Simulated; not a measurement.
# Phonons of TaC, coloured by their Grüneisen parameters

TaC, cubic, space group Fm3̄m (No. 225), with a = 4.414 Å. Phonons computed with LDA from force constants that density-functional perturbation theory gave on 4 × 4 × 4 wavevectors (a plane-wave cutoff of 420 eV and 16 × 16 × 16 k-points).

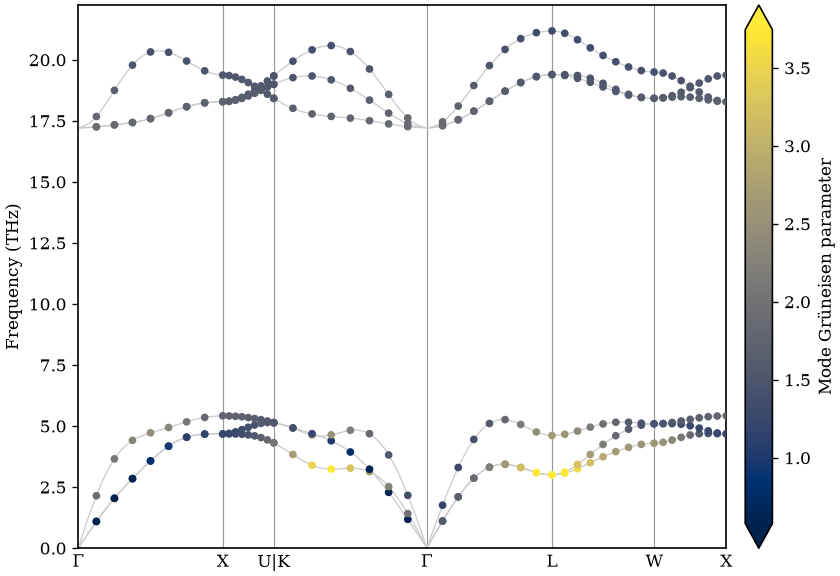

The Grüneisen parameter of a mode, −d ln ω / d ln V, tells how its frequency responds to a change of volume; here it comes from phonons at 98.5 and 101.5 % of the volume. Apart from Γ itself it runs on this path from 0.41 (between Γ and X, about 12 % of the way from Γ, 1.09 THz) to 4.05 (at L, 3.00 THz). All the modes shown soften when the crystal expands.

Cost of the run (DFPT phonons, LDA, TaC, 2 atoms, k-mesh 16×16×16, cutoff 420 eV, q-mesh 4×4×4): 2.3 min of wall time on 8 threads of Arm Neoverse V1, shared host.
